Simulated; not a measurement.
Geometry relaxation, with input and output: C₂H₇GaO (part 1 of 2)

- system: C₂H₇GaO
- method: RKS PBE0-D4/def2-TZVP

The geometry is a transition state displaced along its imaginary mode. The reaction was set up to form C2–H5 and Ga1–C4 and to break Ga1–C2 and C4–H5 (atoms counted from 1 in the order of the input); sticks are drawn by distance alone. Figures and captions count atoms from 1; the log counts them from 0 in places.

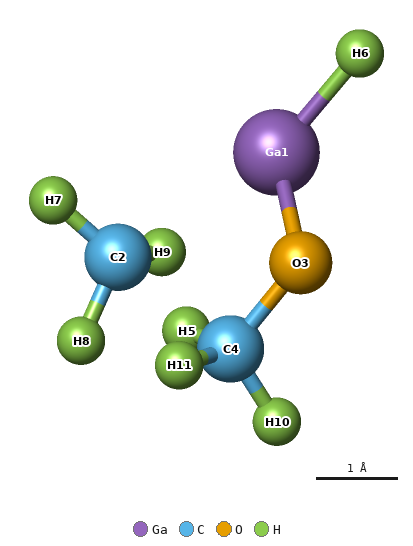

The structure as given in the input (ball-and-stick view, seen at a tilt; atoms are numbered from 1 in the order of the input). Sticks mark near contacts.

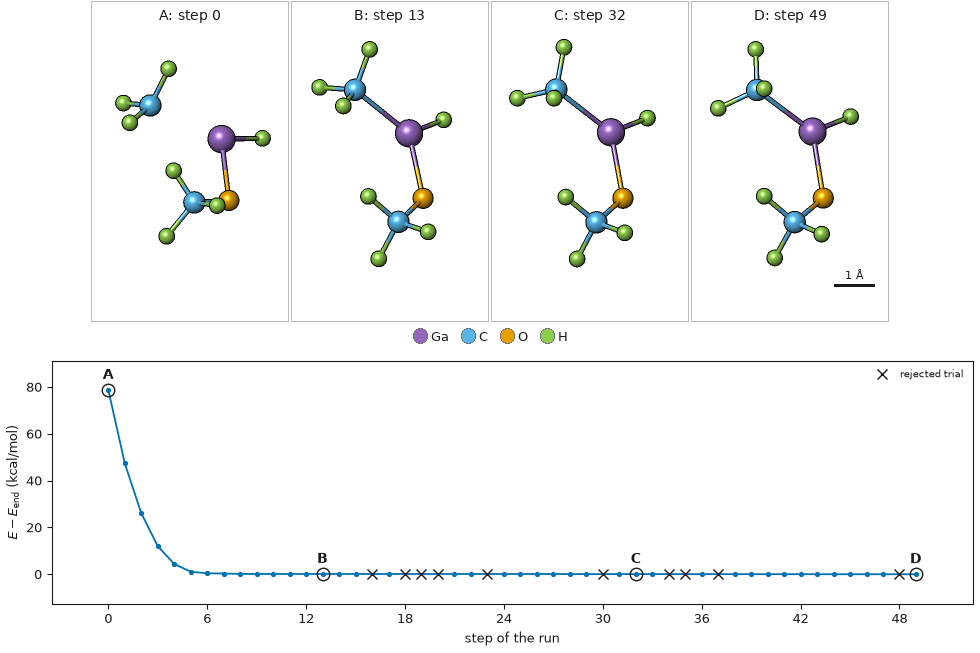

Frames of the relaxation (ball-and-stick view, seen at a tilt) above the curves, on which the letters mark them (the first geometry is step 0 here and step 1 in the log).

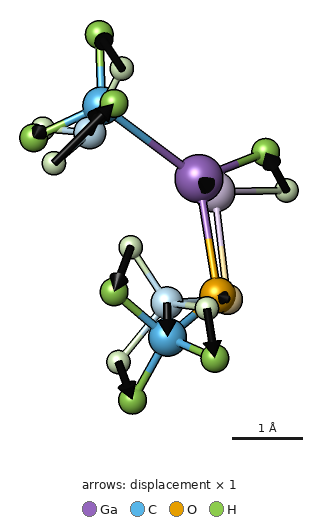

Start (faint) and end (solid) with the displacements as black arrows, at true length (ball-and-stick view, seen at a tilt). The two geometries are laid on each other by the best rigid fit. The largest move after the best rigid fit is that of H8, 1.24 Å. Largest moves by element: H 1.24 Å, C 0.58 Å, Ga 0.54 Å, O 0.21 Å. Among the contacts that change: Ga1–C2 2.633 → 1.962 Å, C4–H5 0.952 → 1.099 Å, Ga1–H6 1.646 → 1.559 Å, C2–H9 1.045 → 1.093 Å. New bonds form: Ga1–C2 (2.63 → 1.96 Å). Among the angles that change: Ga1–O3–C4 110.7° → 124.3°, H7–C2–H9 116.9° → 108.4°, O3–C4–H5 109.3° → 113.5°. After 49 geometry steps the energy has fallen by 78.7 kcal/mol. The largest force component goes from 7.9 to 0.0026 eV/Å. The line search rejected the trial steps at points 16, 18, 19, 20, 23, 30, 34, 35 and more (counted from 0) and went back. (Atoms are counted from 1 in the order of the input.)

The input that produced these results follows, with the program's output.

## The input
```yaml
crystal:
  periodic: [false, false, false]
  atoms:
    - {symbol: Ga, position_ang: [-0.556761, -0.538319, 1.560834]}
    - {symbol: C, position_ang: [1.525204, -0.153518, -0.005109]}
    - {symbol: O, position_ang: [-1.669018, 0.091429, 0.307733]}
    - {symbol: C, position_ang: [-0.961337, 0.437017, -0.858287]}
    - {symbol: H, position_ang: [-0.038641, 0.234265, -0.737623]}
    - {symbol: H, position_ang: [-1.421829, -0.926795, 2.905858]}
    - {symbol: H, position_ang: [2.126955, 0.481259, 0.626843]}
    - {symbol: H, position_ang: [1.683002, 0.207402, -1.071112]}
    - {symbol: H, position_ang: [1.703610, -1.181714, 0.050764]}
    - {symbol: H, position_ang: [-1.323101, -0.155793, -1.717718]}
    - {symbol: H, position_ang: [-1.068084, 1.504668, -1.062082]}
basis:
  gaussian: {orbitals: def2-TZVP}
hamiltonian: {xc: pbe0, dispersion: d4}
relax: {f_tol: 0.005, max_steps: 200}
```

Run as:
```bash
dft run in.yaml --threads 4 --pin off --events-out ev --progress --plain --max-ram 9574MiB
```

## Output
```
Functional definition: PBE0
  name "PBE0"
  cite "Adamo & Barone, J. Chem. Phys. 110, 6158 (1999) doi:10.1063/1.478522"
  cite "Perdew, Burke & Ernzerhof, Phys. Rev. Lett. 77, 3865 (1996) doi:10.1103/PhysRevLett.77.3865"
  parent pbe
  parameter a = 0.25
  parameter kappa = 0.804
  parameter beta = 0.06672455060314922
  exchange = (1 - a)*pbe_x(kappa = kappa, mu = beta*pi^2/3) + a*exact_x
  correlation = pbe_c(beta = beta)
1232 factors; their error is unknown
mean field evaluation 1: about -56585.1999 eV, gradient 7.9e1 eV
mean field evaluation 2: about -56524.0499 eV, gradient 1.7e2 eV
mean field evaluation 4: about -56598.6776 eV, gradient 2.2e1 eV
mean field evaluation 8: about -56599.8245 eV, gradient 9.1e-2 eV
mean field evaluation 16: about -56600.0106 eV, gradient 1.3e-4 eV
mean field -56600.01056667 eV, -2080.0120234599 hartree, gradient 2.6e-5 eV, S^2 0.000000; 0 other end points of the search recorded, 0 dependent functions left out
the calculation of the forces begins
reference -56600.01060016 eV, -2080.0120246908 hartree; 29, 29 occupied and 154, 154 virtual orbitals, 1232 factors
relax step   1: F+E_penalty+E_count = -56600.18349062 eV  Δ(F+E_penalty+E_count) = +0.000e0 eV  max|allowed force component| = 7.890e0 eV/Å  Δτ_max = 0.0000 Å  (30 SCF iters, accepted)
these checks for a lower state are left out or cut short: starts, cluster_reference, orbital_swaps, neighbouring_geometries, increment
1232 factors; their error is unknown
mean field -56601.37219804 eV, -2080.0620624899 hartree, gradient 7.9e-6 eV, S^2 0.000000; 0 other end points of the search recorded, 0 dependent functions left out
[... from here on the field's lines of each further geometry are left out, up to the last ...]
relax step   2: F+E_penalty+E_count = -56601.54411214 eV  Δ(F+E_penalty+E_count) = -1.361e0 eV  max|allowed force component| = 1.680e0 eV/Å  Δτ_max = 0.1948 Å  (33 SCF iters, accepted)
relax step   3: F+E_penalty+E_count = -56602.46766109 eV  Δ(F+E_penalty+E_count) = -9.235e-1 eV  max|allowed force component| = 1.213e0 eV/Å  Δτ_max = 0.1951 Å  (32 SCF iters, accepted)
relax step   4: F+E_penalty+E_count = -56603.07679343 eV  Δ(F+E_penalty+E_count) = -6.091e-1 eV  max|allowed force component| = 1.210e0 eV/Å  Δτ_max = 0.1941 Å  (31 SCF iters, accepted)
relax step   5: F+E_penalty+E_count = -56603.40782973 eV  Δ(F+E_penalty+E_count) = -3.310e-1 eV  max|allowed force component| = 4.320e-1 eV/Å  Δτ_max = 0.2000 Å  (31 SCF iters, accepted)
relax step   6: F+E_penalty+E_count = -56603.55073119 eV  Δ(F+E_penalty+E_count) = -1.429e-1 eV  max|allowed force component| = 2.615e-1 eV/Å  Δτ_max = 0.1906 Å  (30 SCF iters, accepted)
relax step   7: F+E_penalty+E_count = -56603.57946451 eV  Δ(F+E_penalty+E_count) = -2.873e-2 eV  max|allowed force component| = 2.524e-1 eV/Å  Δτ_max = 0.1119 Å  (31 SCF iters, accepted)
relax step   8: F+E_penalty+E_count = -56603.58405641 eV  Δ(F+E_penalty+E_count) = -4.592e-3 eV  max|allowed force component| = 1.893e-1 eV/Å  Δτ_max = 0.1683 Å  (31 SCF iters, accepted)
relax step   9: F+E_penalty+E_count = -56603.59144878 eV  Δ(F+E_penalty+E_count) = -7.392e-3 eV  max|allowed force component| = 9.397e-2 eV/Å  Δτ_max = 0.0488 Å  (31 SCF iters, accepted)
relax step  10: F+E_penalty+E_count = -56603.59256411 eV  Δ(F+E_penalty+E_count) = -1.115e-3 eV  max|allowed force component| = 1.495e-2 eV/Å  Δτ_max = 0.0202 Å  (31 SCF iters, accepted)
relax step  11: F+E_penalty+E_count = -56603.59262349 eV  Δ(F+E_penalty+E_count) = -5.938e-5 eV  max|allowed force component| = 4.867e-3 eV/Å  Δτ_max = 0.0100 Å  (32 SCF iters, accepted)
relax step  12: F+E_penalty+E_count = -56603.59266324 eV  Δ(F+E_penalty+E_count) = -3.974e-5 eV  max|allowed force component| = 8.164e-3 eV/Å  Δτ_max = 0.0179 Å  (31 SCF iters, accepted)
relax step  13: F+E_penalty+E_count = -56603.59269799 eV  Δ(F+E_penalty+E_count) = -3.476e-5 eV  max|allowed force component| = 1.497e-2 eV/Å  Δτ_max = 0.0204 Å  (32 SCF iters, accepted)
relax step  14: F+E_penalty+E_count = -56603.59274054 eV  Δ(F+E_penalty+E_count) = -4.255e-5 eV  max|allowed force component| = 2.310e-2 eV/Å  Δτ_max = 0.0184 Å  (31 SCF iters, accepted)
relax step  15: F+E_penalty+E_count = -56603.59279469 eV  Δ(F+E_penalty+E_count) = -5.414e-5 eV  max|allowed force component| = 4.047e-2 eV/Å  Δτ_max = 0.0241 Å  (31 SCF iters, accepted)
relax step  16: F+E_penalty+E_count = -56603.59285607 eV  Δ(F+E_penalty+E_count) = -6.139e-5 eV  max|allowed force component| = 3.715e-2 eV/Å  Δτ_max = 0.0120 Å  (32 SCF iters, accepted)
relax step  17: F+E_penalty+E_count = -56603.59284161 eV  Δ(F+E_penalty+E_count) = +1.447e-5 eV  max|allowed force component| = 7.375e-2 eV/Å  Δτ_max = 0.0645 Å  (30 SCF iters, rejected (line search))
relax step  18: F+E_penalty+E_count = -56603.59296398 eV  Δ(F+E_penalty+E_count) = -1.079e-4 eV  max|allowed force component| = 2.455e-2 eV/Å  Δτ_max = 0.0316 Å  (32 SCF iters, accepted)
relax step  19: F+E_penalty+E_count = -56603.59266772 eV  Δ(F+E_penalty+E_count) = +2.963e-4 eV  max|allowed force component| = 1.343e-1 eV/Å  Δτ_max = 0.0855 Å  (30 SCF iters, rejected (line search))
relax step  20: F+E_penalty+E_count = -56603.58800061 eV  Δ(F+E_penalty+E_count) = +4.963e-3 eV  max|allowed force component| = 2.130e-1 eV/Å  Δτ_max = 0.0427 Å  (31 SCF iters, rejected (line search))
relax step  21: F+E_penalty+E_count = -56603.59294911 eV  Δ(F+E_penalty+E_count) = +1.486e-5 eV  max|allowed force component| = 5.948e-2 eV/Å  Δτ_max = 0.0145 Å  (32 SCF iters, rejected (line search))
relax step  22: F+E_penalty+E_count = -56603.59306699 eV  Δ(F+E_penalty+E_count) = -1.030e-4 eV  max|allowed force component| = 2.275e-3 eV/Å  Δτ_max = 0.0071 Å  (32 SCF iters, accepted)
relax step  23: F+E_penalty+E_count = -56603.59322815 eV  Δ(F+E_penalty+E_count) = -1.612e-4 eV  max|allowed force component| = 7.781e-3 eV/Å  Δτ_max = 0.0365 Å  (31 SCF iters, accepted)
relax step  24: F+E_penalty+E_count = -56603.59312565 eV  Δ(F+E_penalty+E_count) = +1.025e-4 eV  max|allowed force component| = 1.082e-1 eV/Å  Δτ_max = 0.0739 Å  (30 SCF iters, rejected (line search))
relax step  25: F+E_penalty+E_count = -56603.59340684 eV  Δ(F+E_penalty+E_count) = -1.787e-4 eV  max|allowed force component| = 1.066e-2 eV/Å  Δτ_max = 0.0354 Å  (31 SCF iters, accepted)
relax step  26: F+E_penalty+E_count = -56603.59356614 eV  Δ(F+E_penalty+E_count) = -1.593e-4 eV  max|allowed force component| = 3.365e-2 eV/Å  Δτ_max = 0.0356 Å  (32 SCF iters, accepted)
relax step  27: F+E_penalty+E_count = -56603.59356847 eV  Δ(F+E_penalty+E_count) = -2.327e-6 eV  max|allowed force component| = 8.939e-2 eV/Å  Δτ_max = 0.0485 Å  (30 SCF iters, accepted)
relax step  28: F+E_penalty+E_count = -56603.59384771 eV  Δ(F+E_penalty+E_count) = -2.792e-4 eV  max|allowed force component| = 4.714e-2 eV/Å  Δτ_max = 0.0104 Å  (32 SCF iters, accepted)
relax step  29: F+E_penalty+E_count = -56603.59413884 eV  Δ(F+E_penalty+E_count) = -2.911e-4 eV  max|allowed force component| = 4.217e-3 eV/Å  Δτ_max = 0.0252 Å  (32 SCF iters, accepted)
relax step  30: F+E_penalty+E_count = -56603.59456254 eV  Δ(F+E_penalty+E_count) = -4.237e-4 eV  max|allowed force component| = 3.954e-2 eV/Å  Δτ_max = 0.0722 Å  (30 SCF iters, accepted)
relax step  31: F+E_penalty+E_count = -56603.58555025 eV  Δ(F+E_penalty+E_count) = +9.012e-3 eV  max|allowed force component| = 4.385e-1 eV/Å  Δτ_max = 0.1741 Å  (31 SCF iters, rejected (line search))
relax step  32: F+E_penalty+E_count = -56603.59457933 eV  Δ(F+E_penalty+E_count) = -1.679e-5 eV  max|allowed force component| = 2.296e-2 eV/Å  Δτ_max = 0.0243 Å  (32 SCF iters, accepted)
relax step  33: F+E_penalty+E_count = -56603.59471852 eV  Δ(F+E_penalty+E_count) = -1.392e-4 eV  max|allowed force component| = 1.984e-2 eV/Å  Δτ_max = 0.0179 Å  (31 SCF iters, accepted)
relax step  34: F+E_penalty+E_count = -56603.59499296 eV  Δ(F+E_penalty+E_count) = -2.744e-4 eV  max|allowed force component| = 1.528e-2 eV/Å  Δτ_max = 0.0305 Å  (32 SCF iters, accepted)
relax step  35: F+E_penalty+E_count = -56603.59443991 eV  Δ(F+E_penalty+E_count) = +5.531e-4 eV  max|allowed force component| = 1.504e-1 eV/Å  Δτ_max = 0.1007 Å  (30 SCF iters, rejected (line search))
relax step  36: F+E_penalty+E_count = -56603.59232777 eV  Δ(F+E_penalty+E_count) = +2.665e-3 eV  max|allowed force component| = 1.712e-1 eV/Å  Δτ_max = 0.0504 Å  (31 SCF iters, rejected (line search))
relax step  37: F+E_penalty+E_count = -56603.59521802 eV  Δ(F+E_penalty+E_count) = -2.251e-4 eV  max|allowed force component| = 1.511e-2 eV/Å  Δτ_max = 0.0252 Å  (31 SCF iters, accepted)
relax step  38: F+E_penalty+E_count = -56603.59520134 eV  Δ(F+E_penalty+E_count) = +1.668e-5 eV  max|allowed force component| = 1.164e-1 eV/Å  Δτ_max = 0.0987 Å  (30 SCF iters, rejected (line search))
relax step  39: F+E_penalty+E_count = -56603.59557668 eV  Δ(F+E_penalty+E_count) = -3.587e-4 eV  max|allowed force component| = 6.842e-3 eV/Å  Δτ_max = 0.0482 Å  (30 SCF iters, accepted)
relax step  40: F+E_penalty+E_count = -56603.59585465 eV  Δ(F+E_penalty+E_count) = -2.780e-4 eV  max|allowed force component| = 4.533e-2 eV/Å  Δτ_max = 0.0488 Å  (30 SCF iters, accepted)
relax step  41: F+E_penalty+E_count = -56603.59601386 eV  Δ(F+E_penalty+E_count) = -1.592e-4 eV  max|allowed force component| = 5.667e-2 eV/Å  Δτ_max = 0.0302 Å  (31 SCF iters, accepted)
relax step  42: F+E_penalty+E_count = -56603.59606332 eV  Δ(F+E_penalty+E_count) = -4.946e-5 eV  max|allowed force component| = 6.021e-2 eV/Å  Δτ_max = 0.0338 Å  (31 SCF iters, accepted)
relax step  43: F+E_penalty+E_count = -56603.59638570 eV  Δ(F+E_penalty+E_count) = -3.224e-4 eV  max|allowed force component| = 7.430e-2 eV/Å  Δτ_max = 0.0404 Å  (30 SCF iters, accepted)
relax step  44: F+E_penalty+E_count = -56603.59666073 eV  Δ(F+E_penalty+E_count) = -2.750e-4 eV  max|allowed force component| = 4.965e-2 eV/Å  Δτ_max = 0.0140 Å  (31 SCF iters, accepted)
relax step  45: F+E_penalty+E_count = -56603.59688537 eV  Δ(F+E_penalty+E_count) = -2.246e-4 eV  max|allowed force component| = 2.118e-2 eV/Å  Δτ_max = 0.0249 Å  (31 SCF iters, accepted)
relax step  46: F+E_penalty+E_count = -56603.59707562 eV  Δ(F+E_penalty+E_count) = -1.902e-4 eV  max|allowed force component| = 1.886e-2 eV/Å  Δτ_max = 0.0410 Å  (30 SCF iters, accepted)
relax step  47: F+E_penalty+E_count = -56603.59715404 eV  Δ(F+E_penalty+E_count) = -7.843e-5 eV  max|allowed force component| = 4.131e-2 eV/Å  Δτ_max = 0.0494 Å  (30 SCF iters, accepted)
relax step  48: F+E_penalty+E_count = -56603.59725226 eV  Δ(F+E_penalty+E_count) = -9.821e-5 eV  max|allowed force component| = 1.292e-2 eV/Å  Δτ_max = 0.0025 Å  (33 SCF iters, accepted)
relax step  49: F+E_penalty+E_count = -56603.59725213 eV  Δ(F+E_penalty+E_count) = +1.275e-7 eV  max|allowed force component| = 1.248e-2 eV/Å  Δτ_max = 0.0012 Å  (33 SCF iters, rejected (line search))
the calculation of the forces begins
reference -56603.43608896 eV, -2080.1379090824 hartree; 29, 29 occupied and 154, 154 virtual orbitals, 1232 factors
relax step  50: F+E_penalty+E_count = -56603.59726672 eV  Δ(F+E_penalty+E_count) = -1.447e-5 eV  max|allowed force component| = 2.617e-3 eV/Å  Δτ_max = 0.0006 Å  (33 SCF iters, accepted)
1232 factors; their error is unknown
mean field evaluation 384: about -56603.4361 eV, gradient 1.8e-4 eV
mean field -56603.43605524 eV, -2080.1379078430 hartree, gradient 2.1e-5 eV, S^2 0.000000; 1 other end points of the search recorded, 0 dependent functions left out
the calculation of the forces begins
reference -56603.43608896 eV, -2080.1379090824 hartree; 29, 29 occupied and 154, 154 virtual orbitals, 1232 factors
Total energy: -56603.59730045 eV, -2080.1438334953 hartree
Atom 0 at    -0.179148    -0.282335     1.284334 Å, force     0.001296    -0.000712     0.000283 eV/Å
Atom 1 at     1.637983    -0.339432     0.547494 Å, force    -0.001787    -0.001248    -0.000272 eV/Å
Atom 2 at    -1.509042     0.154346     0.168769 Å, force    -0.002617     0.000732    -0.000303 eV/Å
Atom 3 at    -1.334015     0.455368    -1.186579 Å, force     0.000276    -0.000438     0.000202 eV/Å
Atom 4 at    -0.287897     0.391082    -1.517958 Å, force     0.000102     0.000078     0.000331 eV/Å
Atom 5 at    -0.697663    -0.564355     2.727301 Å, force     0.000546     0.000820     0.000018 eV/Å
Atom 6 at     2.375247    -0.551090     1.322624 Å, force    -0.000788     0.000552    -0.001549 eV/Å
Atom 7 at     1.890795     0.613179     0.075952 Å, force     0.001393    -0.001085     0.001675 eV/Å
Atom 8 at     1.710727    -1.114705    -0.219510 Å, force     0.001319     0.001599    -0.000057 eV/Å
Atom 9 at    -1.920372    -0.234317    -1.805338 Å, force     0.000234    -0.000124    -0.000170 eV/Å
Atom 10 at    -1.686613     1.472160    -1.396989 Å, force     0.000025    -0.000175    -0.000158 eV/Å
Dipole moment:     0.365485    -0.024109    -0.096772 e Å
```

## Trajectory as extended XYZ (Å, eV, eV/Å), 20 of the 50 frames kept, from step=1 to step=50
```
11
Properties=species:S:1:pos:R:3:forces:R:3 step=1 energy=-56600.18349
Ga   -0.5568   -0.5383    1.5608    0.3278   0.5346  -0.5166
C     1.5252   -0.1535   -0.0051    0.1418   0.9670   0.3181
O    -1.6690    0.0914    0.3077    0.2502  -0.0379  -0.2589
C    -0.9613    0.4370   -0.8583   -7.8897   1.3625  -1.4270
H    -0.0386    0.2343   -0.7376    6.1544  -1.1248   0.4832
H    -1.4218   -0.9268    2.9059    0.8222   0.0308  -0.4851
H     2.1270    0.4813    0.6268    0.3464  -0.2708   0.4246
H     1.6830    0.2074   -1.0711   -0.8672  -0.3978   1.3538
H     1.7036   -1.1817    0.0508    0.9814  -1.4570   0.1771
H    -1.3231   -0.1558   -1.7177   -0.1395   0.2728   0.0983
H    -1.0681    1.5047   -1.0621   -0.1278   0.1206  -0.1676
11
Properties=species:S:1:pos:R:3:forces:R:3 step=4 energy=-56603.07679
Ga   -0.2488   -0.4147    1.2903   -1.1568  -0.1516   0.6192
C     1.4602   -0.2950    0.3748    1.2099  -0.2422  -0.6208
O    -1.6433    0.1001    0.2546    0.3817   0.0871  -0.2946
C    -1.1749    0.5094   -1.0138    0.7000  -0.1862   0.2836
H    -0.0828    0.3372   -1.0397   -0.8120   0.3411  -0.6995
H    -0.9321   -0.8819    2.6648    0.6608   0.1234  -0.3925
H     2.1954    0.3348    0.8835    0.0013  -0.2454   0.3151
H     1.4415    0.1198   -0.6522   -0.1503  -0.2205   0.6704
H     1.8981   -1.3025    0.2353   -0.0720   0.3456   0.3560
H    -1.5967   -0.0870   -1.8218   -0.3987   0.0821  -0.1078
H    -1.3167    1.5797   -1.1758   -0.3639   0.0665  -0.1289
```

Time and hardware: a run of the PBE0-D4/def2-TZVP calculation behind this (11 atoms in its input) needed 58 s of wall time on 4 threads of Intel Xeon Platinum 8375C. The host was shared, and the program was a development build.
